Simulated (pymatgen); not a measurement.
# K₂Se: X-ray and neutron lines compared

K₂Se in the cubic space group Fm3̄m, a = 7.676 Å. The two patterns below are simulations from the same structure, for Cu Kα radiation (1.5418 Å) and neutrons of 1.622 Å (without magnetic scattering). The axis d doesn’t depend on the wavelength, so lines of the same planes stand at the same place.

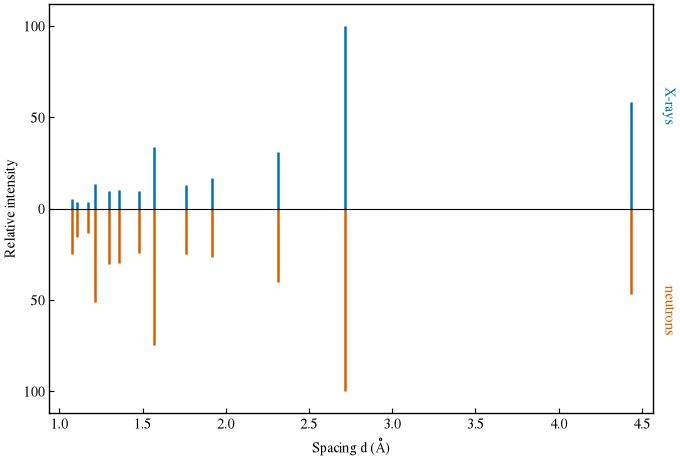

(220), at d = 2.714 Å, is the strongest line with both in the range shown. (422) goes from 34 % with X-rays to 74 % with neutrons. X-rays scatter from electrons, so Se with 34 of them outweighs K with 19, and the atoms' scattering falls off towards small d. Neutrons scatter from nuclei, without such a fall-off, and with scattering lengths that have nothing to do with the number of electrons: 8.0 fm for Se and 3.7 fm for K. Both patterns are scaled to their strongest line in the range shown; lines under about 0.5 % are missing.

What the underlying runs cost (pymatgen, K2Se), all on 1 thread of Arm Neoverse V1, shared host:

| run | wall time |
| --- | --- |
| X-ray powder pattern | 1.4 s |
| neutron powder pattern | 1.4 s |
